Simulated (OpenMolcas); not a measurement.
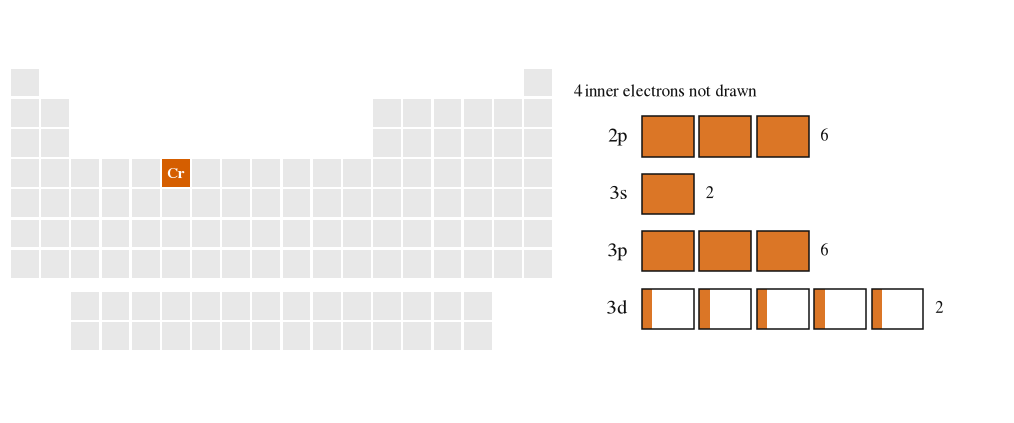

Left, the place of chromium in the periodic table; right, the outer shells of the leading configuration of the lowest level: a box for each of the 2l + 1 orbitals, shaded by the share of the shell that is filled, with the electron count at the right.

**Multiconfigurational calculation for Cr⁴⁺**

Cr⁴⁺, among 8 point charges of −1.04 e at 1.75 Å, cube (Oh), whose field is part of the energies. Computed at this level: state-averaged SS-CASPT2, IPEA shift 0.25, imaginary shift 0.1 hartree, closed shells 3s 3p correlated, active space 2 electrons in the shell 3d, basis ANO-RCC-VDZP, DKH2 scalar Hamiltonian, spin-orbit coupling by RASSI with atomic mean-field integrals (OpenMolcas).

### Input
```
&GATEWAY
Coord
1

Cr 0.0 0.0 0.0
Basis=ANO-RCC-VDZP
Group=XYZ
NoMove
AngMom=0.0 0.0 0.0
AMFI
XField
4 Angstrom 0
1.010363 1.010363 1.010363 -1.040000
1.010363 1.010363 -1.010363 -1.040000
1.010363 -1.010363 1.010363 -1.040000
1.010363 -1.010363 -1.010363 -1.040000
&SEWARD
&RASSCF
FileOrb=start.orb
Symmetry=1
Spin=3
nActEl=2 0 0
Inactive=3 6
Ras2=5 0
CIRoot=10 10 1
SDav=10
CIMx=300
Iter=120 100
PrWF=0.3
OrbListing=Nothing
MaxOrb=0
>>> COPY $Project.JobIph JOB001
&RASSCF
FileOrb=start.orb
Symmetry=1
Spin=1
nActEl=2 0 0
Inactive=3 6
Ras2=5 0
CIRoot=15 15 1
SDav=15
CIMx=300
Iter=120 100
PrWF=0.3
OrbListing=Nothing
MaxOrb=0
>>> COPY $Project.JobIph JOB002
&RASSI
NrOfJobIphs=2 10 15
1 2 3 4 5 6 7 8 9 10
1 2 3 4 5 6 7 8 9 10 11 12 13 14 15
IphNames
JOB001
JOB002
EJob
SpinOrbit
DIPRint=1.0
SOCoupling=1000.0
Subsets=2
Property=9
'ANGMOM' 1 'ANGMOM' 2 'ANGMOM' 3 'MLTPL  1' 1 'MLTPL  1' 2 'MLTPL  1' 3
'AMFI' 1 'AMFI' 2 'AMFI' 3
SOProperty=3
'ANGMOM' 1 'ANGMOM' 2 'ANGMOM' 3
>>> COPY JOB001 $Project.JobIph
&CASPT2
Multistate=10 1 2 3 4 5 6 7 8 9 10
NoMult
Frozen=2 3
IPEA=0.25
Imaginary=0.1
MaxIter=60
WThr=0.0 0.3 0.05
PrWF=0.5
NoMix
>>> COPY JOB002 $Project.JobIph
&CASPT2
Multistate=15 1 2 3 4 5 6 7 8 9 10 11 12 13 14 15
NoMult
Frozen=2 3
IPEA=0.25
Imaginary=0.1
MaxIter=60
WThr=0.0 0.3 0.05
PrWF=0.5
NoMix
```

The file start.orb holds starting orbitals from an earlier step. A driver script formed the levels outside the program, from RASSI's spin-orbit matrix and the CASPT2 energies (for multi-state variants, the effective Hamiltonian), averaged over the components of each term or state. The log and the time are those of the CASPT2 step.

Hardware: 1 thread of Arm Neoverse V1, 24 GiB of memory available, shared host.

Run as:
```bash
OMP_NUM_THREADS=1 MOLCAS_MEM=1689 MOLCAS_PROJECT=a pymolcas a.inp > a.log  # once for each step of the input, in one work folder
```

### The program's output (extracts)
```
--- CASPT2 ---
Orbital specifications:
      -----------------------

      Symmetry species                           1   2
                                                ag  au
      Frozen orbitals                            2   3
      Inactive orbitals                          1   3
      Active orbitals                            5   0
      Secondary orbitals                         7  13
      Deleted orbitals                           0   0
      Number of basis functions                 15  19
Type of calculation                        SS-CASPT2
      Fock operator                              state-specific
      IPEA shift                                 0.25
      Real shift                                 0.00
      Imaginary shift                            0.10
      The input orbitals will be transformed to quasi-canonical
Reference energy:       -1056.0791804932
      E2 (Non-variational):      -0.2274300181
      Shift correction:          -0.0000614288
      E2 (Variational):          -0.2274914469
      Total energy:           -1056.3066719401
      Residual norm:              0.0000000397
      Reference weight:           0.96524
      Contributions to the CASPT2 correlation energy
      Active & Virtual Only:         -0.0032459519
      One Inactive Excited:          -0.0767007034
      Two Inactive Excited:          -0.1474833628
Reference energy:       -1056.0660443474
      E2 (Non-variational):      -0.2309795224
      Shift correction:          -0.0000659691
      E2 (Variational):          -0.2310454915
      Total energy:           -1056.2970898389
      Residual norm:              0.0000002497
      Reference weight:           0.96391
      Contributions to the CASPT2 correlation energy
      Active & Virtual Only:         -0.0035252893
      One Inactive Excited:          -0.0785463190
      Two Inactive Excited:          -0.1489079142
::    CASPT2 Root  1     Total energy:  -1056.30667194
::    CASPT2 Root  2     Total energy:  -1056.29708984
::    CASPT2 Root  3     Total energy:  -1056.29632026
::    CASPT2 Root  4     Total energy:  -1056.29492940
::    CASPT2 Root  5     Total energy:  -1056.28589183
::    CASPT2 Root  6     Total energy:  -1056.28374403
::    CASPT2 Root  7     Total energy:  -1056.28372664
::    CASPT2 Root  8     Total energy:  -1056.21869608
::    CASPT2 Root  9     Total energy:  -1056.21866900
::    CASPT2 Root 10     Total energy:  -1056.21876940
--- CASPT2 ---
Orbital specifications:
      -----------------------

      Symmetry species                           1   2
                                                ag  au
      Frozen orbitals                            2   3
      Inactive orbitals                          1   3
      Active orbitals                            5   0
      Secondary orbitals                         7  13
      Deleted orbitals                           0   0
      Number of basis functions                 15  19
Type of calculation                        SS-CASPT2
      Fock operator                              state-specific
      IPEA shift                                 0.25
      Real shift                                 0.00
      Imaginary shift                            0.10
      The input orbitals will be transformed to quasi-canonical
Reference energy:       -1055.9995927514
      E2 (Non-variational):      -0.2414741722
      Shift correction:          -0.0000733125
      E2 (Variational):          -0.2415474848
      Total energy:           -1056.2411402361
      Residual norm:              0.0000000980
      Reference weight:           0.96152
      Contributions to the CASPT2 correlation energy
      Active & Virtual Only:         -0.0080111784
      One Inactive Excited:          -0.0779081999
      Two Inactive Excited:          -0.1555547939
Reference energy:       -1055.9995927514
      E2 (Non-variational):      -0.2414496700
      Shift correction:          -0.0000732960
      E2 (Variational):          -0.2415229659
      Total energy:           -1056.2411157173
      Residual norm:              0.0000000983
      Reference weight:           0.96153
      Contributions to the CASPT2 correlation energy
      Active & Virtual Only:         -0.0080111804
      One Inactive Excited:          -0.0779078016
      Two Inactive Excited:          -0.1555306880
::    CASPT2 Root  1     Total energy:  -1056.24114024
::    CASPT2 Root  2     Total energy:  -1056.24111572
::    CASPT2 Root  3     Total energy:  -1056.23201240
::    CASPT2 Root  4     Total energy:  -1056.23176765
::    CASPT2 Root  5     Total energy:  -1056.23181955
::    CASPT2 Root  6     Total energy:  -1056.19755225
::    CASPT2 Root  7     Total energy:  -1056.18998873
::    CASPT2 Root  8     Total energy:  -1056.18980261
::    CASPT2 Root  9     Total energy:  -1056.18946148
::    CASPT2 Root 10     Total energy:  -1056.18478139
::    CASPT2 Root 11     Total energy:  -1056.18472841
::    CASPT2 Root 12     Total energy:  -1056.18187848
::    CASPT2 Root 13     Total energy:  -1056.18149825
::    CASPT2 Root 14     Total energy:  -1056.18172897
::    CASPT2 Root 15     Total energy:  -1056.05041516
```

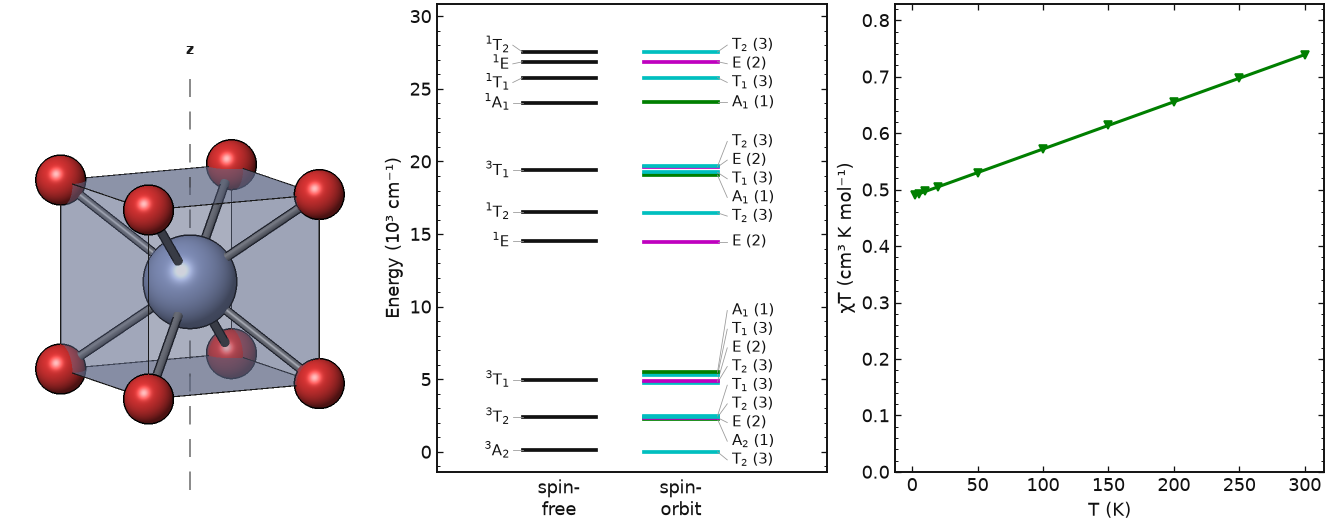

Cr⁴⁺ (3d²) among 8 point charges of −1.04 e at 1.75 Å, arranged as: cube (Oh), with its levels and susceptibility. Labels give the representation in O, Td, D4 or D3 as the site allows (double group for half-integer spin) where it could be assigned and, in brackets, the degeneracy; spin-free states, where drawn, share the zero of the spin-orbit levels. Powder susceptibility by Van Vleck's formula. The ground level is T₂, 3-fold degenerate, 100 % from states of spin multiplicity 3. The next level lies at 2,250 cm⁻¹ (A₂). The lowest spin-free state is ³A₂, from the free-ion F term; of the same spin there follow at 2,320 cm⁻¹ (³T₂), 4,880 cm⁻¹ (³T₁) and 19,300 cm⁻¹ (³T₁) above it. χT is 0.490 cm³ K mol⁻¹ at 2 K and 0.739 at 300 K, an effective moment of 2.43 μB.

### Results in brief

- outcome: converged; degenerate states are split by up to 475 cm⁻¹
- energy of the lowest spin-free term: −1056.30667 hartree
- energy of the lowest spin-orbit level: −1056.30716 hartree
- CASPT2 correlation energy: −0.2275 hartree
- largest spread among components of a term: 475.2 cm⁻¹
- lowest reference weight: 0.955
- wall time: 1.8 s

### Remarks

The components of ³T1, which symmetry makes degenerate, are split by 475 cm⁻¹ in CASPT2, and those of 4 more by over 50 cm⁻¹. This is an artefact; the levels of such states rest on averages and are uncertain by about as much. Caveats: point charges lack covalency, field too small at true ligand charges.
